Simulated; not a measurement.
# How long are the bonds of Si₀.₁₄₁Ge₀.₈₅₉?

A diamond-type alloy, Si₀.₁₄₁Ge₀.₈₅₉, in a cell of 128 atoms, relaxed to a mean lattice constant of 5.715 Å. Calculated with the PBE functional (a plane-wave cutoff of 420 eV and 2 × 2 × 1 k-points). The mixed sites were filled with the most evenly mixed of several hundred random fillings, and cell and atoms were relaxed.

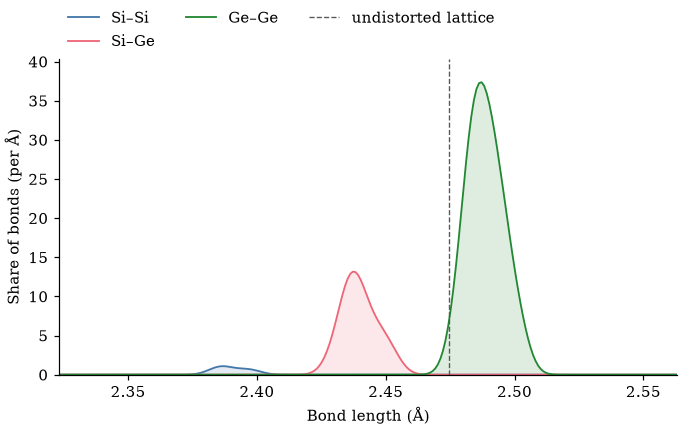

Si–Si bonds average 2.390 Å, Si–Ge bonds 2.440 Å and Ge–Ge bonds 2.489 Å. On the undistorted lattice of this size all of them would measure 2.475 Å (dashed). X-ray diffraction sees that mean lattice; the bonds keep much of their own lengths by bending the angles. The curves are smoothed by 0.004 Å.

Run time: 11 s on 1 × NVIDIA GB200 with 32 threads of Arm Neoverse V2, shared host (cell relaxation, PBE, Si9Ge55, 128 atoms, k-mesh 2×2×1, cutoff 420 eV).
